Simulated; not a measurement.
# S_Cd in CdS (F-43m), charge +1, part 2 of 2

One charge state (+1) of a antisite in CdS (F-43m), run in a cell of 54 host atoms with 1 Cd taken out and 1 S put in.

Plane-wave PAW DFT, r2SCAN; relaxation and single points of a defect supercell at fixed charge in a uniform background.

So far: Starting point; Relaxation, r2SCAN.

### 2. Relaxation, r2SCAN (continued)

Level of this step: plane-wave PAW DFT, r2SCAN; relaxation of all atoms of a defect supercell at fixed charge in a uniform background; PAW set soft_1.

The steps of the relaxation:

```tsv
step	energy less that of the first step (eV)	largest force component (eV/Å)
1	0.0000	1.6098
2	-0.9414	0.8805
3	-1.2869	0.1918
4	-1.3336	0.0964
5	-1.3428	0.1344
6	-1.3710	0.2844
7	-1.3904	0.2035
8	-1.4122	0.5563
9	-1.4425	0.2573
10	-1.4231	0.2225
11	-1.4988	0.0383
12	-1.5000	0.0451
13	-1.5016	0.0078
```

Relaxation step 10 was tried and not accepted.

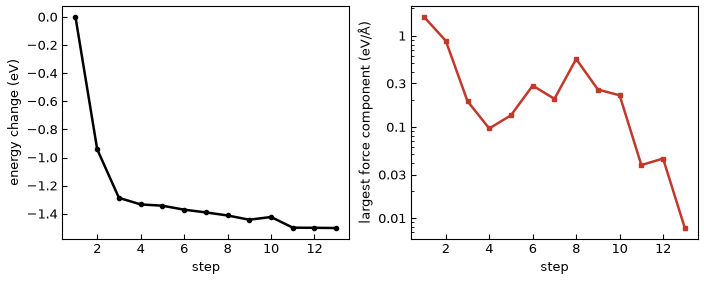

Energy and largest force along the relaxation.

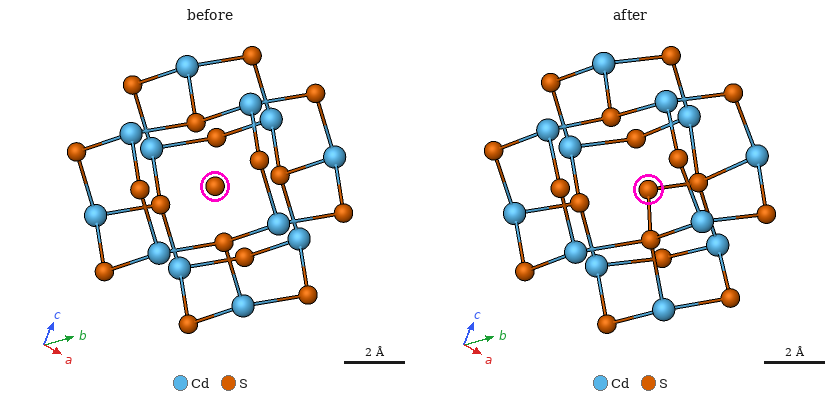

Before and after: the atoms that start within 5 Å of the centre. S47, which moves most, is ringed if it is among them.

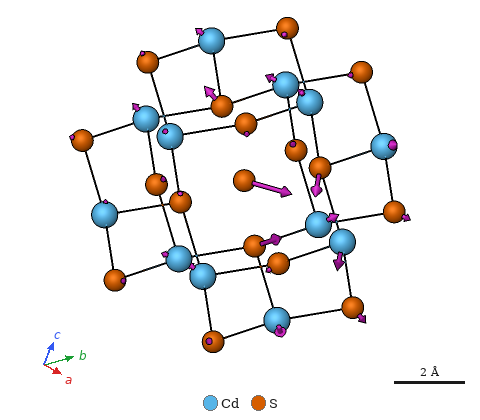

Displacements in the relaxation from the typed sites near the centre, exaggerated, the mean shift taken out; the longest in the cell stands for 0.52 Å.

The atoms that moved most (Å, from the sites as typed, ahead of the random displacement, the mean shift of all atoms taken out):

```tsv
atom	dx	dy	dz	length
S47	0.127	0.132	0.485	0.518
S28	-0.247	0.201	0.130	0.344
S40	0.196	-0.243	0.132	0.339
Cd9	-0.087	-0.205	0.070	0.234
Cd51	-0.204	-0.085	0.069	0.231
S24	0.062	0.063	-0.195	0.214
Cd11	0.128	0.058	0.091	0.167
Cd53	0.055	0.129	0.088	0.166
```

The largest force component ends at 0.0078 eV/Å, within the tolerance of 0.02 eV/Å. The energy fell by 1.50 eV, counted from the randomly displaced start.

Neighbours of S47 at the end:

```tsv
atom	distance (Å)
S28	2.098
S40	2.099
S24	2.925
S22	2.962
Cd11	3.833
Cd53	3.833
Cd43	4.003
Cd9	4.053
Cd51	4.054
```

Among the atoms that came to bonding distance: S28–S47 2.10 Å (from 2.55); S40–S47 2.10 Å (from 2.55).

### 3. Single point on the relaxed structure

Defect states can disperse in a cell of this size, so the energy is taken again at a 2×2×2 shifted mesh, on the relaxed structure. This run also reports how far each state near the gap is spread, and the spin density at the nuclei.

The sampling is now a 2×2×2 shifted mesh.

qp1_M1.point/input.yaml

```yaml
crystal:
  checkpoint: "../qp1_M1.relax.run"
  host: checkpoint
total_charge: 1
basis:
  ecutwfc: 500
  xc_grid: 2
hamiltonian:
  xc: r2scan
  pseudopotentials: { kind: paw, paw: { folder: soft_1 } }
kpoints:
  mp_grid: { grid: [2, 2, 2], shift: [0.5, 0.5, 0.5] }
magnetization:
  spin_polarized: true
  initial_magnetization: 1
  spin_locking: { lock_magnetization: hard }
scf:
  occupations: { method: fermi_dirac, width: 0.01 }
  max_iter: 100
output:
  forces: true
  eigenvalues: true
  charged_corrections:
    epsilon: 6.49
    static_epsilon: 10.34
    defect_position: [0.666667, 0.333333, 0.666667]
  eigenstates: { localisation: true }
  populations: true
  efg: {}
checkpoint:
  read: "../qp1_M1.relax.run"
  write: "../qp1_M1.point.run"
  compress: false
  write_wavefunctions: false
  write_every: 100000
```

Command:

```
$ dft run input.yaml --threads 5 --pin off --max-ram 37683MiB --backend cuda --events-out ev --progress --plain --runs-dir out
```

Numbers of over 12 decimals in the logs are rounded to 6 here.

What it wrote:

```text
[...]
crystal.checkpoint: the structure is that of <dir>, a `relax` run, at its step 13: its result, under r2scan at a charge of 1 e; 54 atoms read, 0 with a starting moment; crystal.structure_sha256 for this input is
Cd: output.efg is read without spin–orbit coupling, which moves field gradients at and beside such atoms by some per cent and up to a factor of two; PAW files take it under magnetization.noncollinear and magnetization.spin_orbit
[...]
concurrent solve slots: 4 of 5 are kept, ahead of what memory takes: no pass of the eigensolver takes more rounds on 4
[...]
GPU FFT provider: cuFFT
GPU libraries: cuBLAS 13.8.2, cuFFT 12.4.0, cuSOLVER 12.3.4
Crystal: 54 atoms, lattice volume = 1371.338 Å³
Basis set: ecut = 500 eV, 34717 PW (Γ), exchange–correlation on 192×192×192 points (8 copies of the dense FFT grid, shifted against one another)
Bands: 413, of which v1, the nominal top of the filled ones, is band 344 counted from 1 (343 counted from 0)
Symmetry: 1 space group operations
[...]
k-points: 4 of 8 (time reversal used)
[...]
Stability of the state it starts from, as read at its close in the collinear treatment: not read, because the mixer in use, unlike msr1, does not test its closes by its own steps (another_mixer); its run was given moments
Starting moments: Σ|m| = 1 μB on 54 of 54 sites; this step starts from the density that it was given
[...]
GPU buffer pool allocated for 884736 grid points (all kernels)
[...]
SCF iter  13: F=-240383.531102 eV  HF=-240383.531102 eV  |F-HF|=1.64e-8  |Δ(HF+E_count)|=   1.26e-7  Δρ=4.78e-7 (↑4.78e-7 ↓4.70e-7)  dr2=1.03e-8  dr2_τ=1.34e-10  dr2_m=5.17e-10  M=1.000 μB ∫|m|=1.153 μB  ethr=5.87e-12  ⟨swp⟩=5.0  Hψ=9986  notcnv=0
SCF 1 converged in 13 iterations: F = -240383.531102 eV  dr2 = 1.03e-8
[...]
this state was not tested for a lower state beside it, because the mixer in use, unlike msr1, does not test its closes by its own steps (another_mixer; see scf.mixing.algorithm and scf.lower_state_search)
SCF converged after 13 iterations
Magnetization: 1.0000 μB (344.0000 up, 343.0000 down)
Absolute magnetization: 1.1537 μB (∫|ρ↑−ρ↓|, with the PAW one-centre terms)
[...]
Per-site moments (μB) at R_I (Å): [(1.1102820724850094e-5, 1.046602), (0.00667679, 1.034690), (3.4497104292157604e-5, 1.043126), [... 51 left out ...]
Free energy (F): -240383.531102 eV
[...]
Internal energy: -240383.531102 eV  (E = F + TS)
E sigma→0 (E₀):  -240383.531102 eV
Fermi energy:    6.671849 (↑ 7.220031, ↓ 6.620462) eV
[...]
--- Forces (eV/Å), atoms counted from 1 ---
  atom   1  Cd     0.02500391     0.02250454     0.02639148
  atom   2  S     -0.02432795    -0.00838496    -0.00904753
  [... 2 atoms left out ...]
  atom   5  Cd     0.03207120    -0.00220811     0.01152287
  [... 16 atoms left out ...]
  atom  22  S     -0.07700771    -0.07740706    -0.08286864
  [... 1 atom left out ...]
  atom  24  S      0.04069059     0.04029989     0.00731549
  [... 3 atoms left out ...]
  atom  28  S      0.06172994     0.05327257     0.00261592
  atom  29  Cd    -0.02170566     0.05472188     0.05397795
  [... 10 atoms left out ...]
  atom  40  S      0.05027849     0.06314357     0.00855653
  atom  41  Cd     0.05395111    -0.02002700     0.05415563
  [... 1 atom left out ...]
  atom  43  Cd     0.03241848     0.03182205     0.02065491
  [... 1 atom left out ...]
  atom  45  Cd     0.05760024     0.05851642    -0.01515239
  [... 1 atom left out ...]
  atom  47  S     -0.10392741    -0.11180501     0.00404644
  [... 7 atoms left out ...]
  max |Σ_I F_I| component: 1.40e-3 eV/Å
--- PAW observables at the nuclei: V_zz in 10²¹ V/m², potentials from the cell's mean, atoms counted from 1 ---
  [... 8 lines on atoms farther from the defect left out ...]
  atom   5  Cd V_zz =   +15.842317   η = 0.3221   by run symmetry: allowed
            electrostatic potential = -7703.567619 V   contact ρ = 1092711.371657 e/Å³   contact ρ_s (e/Å³): all electrons +0.006826, valence +0.008217
  [... 32 lines on atoms farther from the defect left out ...]
  atom  22  S  V_zz =    +2.800826   η = 0.0531   by run symmetry: allowed
[...]
atom  24  S  V_zz =    -3.240041   η = 0.1931   by run symmetry: allowed
[...]
atom  28  S  V_zz =   +20.209244   η = 0.1827   by run symmetry: allowed
[...]
atom  29  Cd V_zz =    -2.275021   η = 0.7024   by run symmetry: allowed
[...]
atom  40  S  V_zz =   +20.132987   η = 0.1757   by run symmetry: allowed
[...]
atom  41  Cd V_zz =    -2.261055   η = 0.7089   by run symmetry: allowed
[...]
atom  43  Cd V_zz =    -4.558969   η = 0.7641   by run symmetry: allowed
[...]
atom  45  Cd V_zz =    +2.847049   η = 0.9037   by run symmetry: allowed
[...]
atom  47  S  V_zz =   -20.324788   η = 0.6016   by run symmetry: allowed
[...]
--- Charged-cell corrections in eV (Makov–Payne, q = +1.000 e, ε = 6.490 of the electrons, 10.340 with the ions) ---
[...]
E_corr1          = +0.288404  (monopole, q²α_M/2εL)
  F Makov-Payne    = n/a  (the rows are of the electrons' constant alone; dft place-levels tells what screens the charge)
[...]
--- Band table (eV; the first three rows and the last of 8) ---
[...]
[... further k-points left out ...]
--- Löwdin populations: 54 sites ---
  site symbol       q [e]    m [muB]
     0     Cd     18.6984     0.0000
     1      S      7.0943     0.0088
  [... 2 atoms left out ...]
     4     Cd     18.7176     0.0002
  [... 16 atoms left out ...]
    21      S      6.9319     0.2960
  [... 1 atom left out ...]
    23      S      6.9991     0.1161
  [... 3 atoms left out ...]
    27      S      6.5330     0.0541
    28     Cd     18.7004     0.0002
  [... 10 atoms left out ...]
    39      S      6.5340     0.0539
    40     Cd     18.7005     0.0002
  [... 1 atom left out ...]
    42     Cd     18.6997    -0.0008
  [... 1 atom left out ...]
    44     Cd     18.6986    -0.0013
  [... 1 atom left out ...]
    46      S      5.6494     0.3673
  [... 7 atoms left out ...]
  spilling = 0.007097 (of n_electrons = 687.000000)
```

Wall time 28 s (1 × NVIDIA H100 80GB HBM3 with 5 threads of AMD EPYC 7R13 (Zen 3), shared host); peak memory 3.8 GiB.

Under r2SCAN at a 2×2×2 shifted mesh the largest force component on this structure is 0.11 eV/Å, so it isn't at rest in these settings.

States next to the filling edge at the first k-point, on the run's own zero (eigenstates.tsv). The participation number counts the atoms that a state is spread over, of 54; bands count from 0.

```tsv
spin	band	energy (eV)	occupation	participation	largest share on	share
down	337	5.696	1.00	23.6	S24	0.13
down	338	5.795	1.00	32.4	S22	0.08
down	339	5.824	1.00	31.4	S24	0.07
down	340	6.094	1.00	26.9	S24	0.11
down	341	6.149	1.00	31.8	S36	0.05
down	342	6.192	1.00	9.8	S24	0.28
down	343	6.912	0.00	5.5	S47	0.31
down	344	8.099	0.00	21.7	S47	0.12
down	345	8.459	0.00	18.3	S47	0.15
down	346	9.210	0.00	7.3	S47	0.30
down	347	9.431	0.00	49.1	Cd11	0.04
up	338	5.774	1.00	33.8	S22	0.06
up	339	5.808	1.00	32.7	S24	0.06
up	340	5.943	1.00	9.0	S24	0.30
up	341	6.123	1.00	31.9	S20	0.05
up	342	6.138	1.00	31.8	S6	0.05
up	343	6.276	1.00	7.2	S47	0.24
up	344	8.013	0.00	14.0	S47	0.18
up	345	8.391	0.00	26.5	S47	0.11
up	346	9.144	0.00	7.0	S47	0.30
up	347	9.410	0.00	48.7	Cd11	0.04
up	348	9.662	0.00	41.3	Cd35	0.05
```

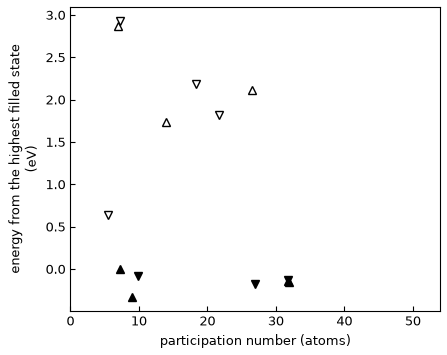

States next to the filling edge at the first k-point: energy against spread. Filled marks are occupied, open marks empty; triangles up and down are the spins.

Under r2SCAN at the first k-point of a 2×2×2 shifted mesh, the highest filled state is spin up, spread over 7 of 54 atoms, and the lowest empty one, 0.64 eV above it, is spin down, spread over 5 of 54 atoms.

Valence electrons by atom (Löwdin), nearest atoms first, with the excess over far atoms of the same element, which can also hold differences between inequivalent host sites (the log counts sites from 0):

```tsv
atom	distance from the centre (Å)	electrons	excess
S47	0.52	5.649	-1.448
S40	2.38	6.534	-0.563
S28	2.39	6.533	-0.564
S22	2.51	6.932	-0.165
S24	2.73	6.999	-0.098
Cd45	4.13	18.699	-0.001
Cd41	4.13	18.700	0.001
Cd29	4.14	18.700	0.001
```

The largest moments in the atoms' spheres: S47 0.22, S22 0.20, S24 0.08, S28 0.03, S40 0.03, S4 0.01 μB.

Contact couplings A = (2/3) μ0 ge μB gN μN ρs / (2S h), for each element's most abundant magnetic isotope:

```tsv
atom	isotope	distance from the centre (Å)	contact spin density (e/Å³)	A (MHz)
S22	33S	2.51	1.22	62.3
Cd45	111Cd	4.13	-0.353	49.9
Cd41	111Cd	4.13	-0.252	35.5
Cd29	111Cd	4.14	-0.250	35.3
S47	33S	0.52	0.648	33.0
Cd53	111Cd	4.27	0.231	-32.5
Cd11	111Cd	4.27	0.228	-32.1
S24	33S	2.73	0.461	23.5
Cd43	111Cd	4.14	-0.151	21.4
Cd51	111Cd	4.27	0.129	-18.2
```

From the caveats of place-levels on the r2SCAN run of this state at a 2×2×2 shifted mesh, each cut to its opening words:

- charge +1 (1 μB): its alignment with the host at atomic sites is doubtful: the mean over the far sites moves by -0.0549 eV from their farther parts to their nearer, more than [...]
- charge +1 (1 μB): the far atoms show a dipole or second moment of the defect's charge, for which the correction takes or leaves out 0.056 eV: further moments aren't read, and [...]
- charge +1 (1 μB): flagged: stability check not made

### 4. Results

| Quantity | Value |
| --- | --- |
| charge | +1 |
| total moment | 1.00 μB, locked in the input |
| energy gained in the first finished relaxation of this state as set up | 1.50 eV, from the randomly displaced start |
| largest displacement from the ideal sites | 0.52 Å |
| neighbours of S47 | S 2.10, S 2.10, S 2.93, S 2.96, Cd 3.83, Cd 3.83 Å |
| correction by place-levels, image charge and alignment (r2SCAN) | 0.01 eV |
| move of S47 off its site | 0.52 Å |
| highest filled state at the first k-point | spin up, spread over 7 of 54 atoms |
| lowest empty state at the first k-point | 0.64 eV above it, spin down, spread over 5 of 54 atoms |
| largest moment in an atom's sphere | 0.22 μB on S47; 1 other comes within a tenth of that |
| largest contact hyperfine coupling | 62 MHz (33S, S22) |

In words: At charge +1 the cell relaxes by 1.50 eV from its start (a figure that depends in part on that start) in its first finished relaxation; after the last one (r2SCAN) atoms stand up to 0.52 Å from the ideal sites; at the first k-point the highest filled state is spread over 7 of 54 atoms and the lowest empty one lies 0.64 eV above it. place-levels (r2SCAN) holds charge +1 at 1 μB, and puts (+2/+1) at -0.09 eV and (+1/0) at 0.43 eV above the valence top, with a gap of 1.54 eV. The energy fell by 1.502 eV from the randomly displaced start; against the sites as typed, S47 ends farthest off, by 0.52 Å, once the mean shift is taken out. Against a neutral run at the same places, place-levels reads the difference in charge as narrow (0.46 Å where it is widest against the cell, wide from 1.76 Å); the carrier so read can be that of either run. Keep in mind: r2SCAN makes the gap too small and tends to spread out bound carriers; spin–orbit coupling, which can matter with heavy atoms, is left out; force components of up to 0.11 eV/Å remain in a run at the final settings.

[Logs are printed without paths, hosts, clocks, repeated set-up lines and the standing remarks that a program may print on its own settings, such as how far it seeks lower states.]

[Hosts, paths, dates, database ids (printed as entryN), source tags and the programs' standing remarks are cut or masked in the printed files.]

[A defect's name tells the site on which it was built; relaxed atoms can leave that site.]

[For some hosts the program warned that the k-mesh of the response run may be too coarse for force constants and the static dielectric constant; such warnings are not shown here.]
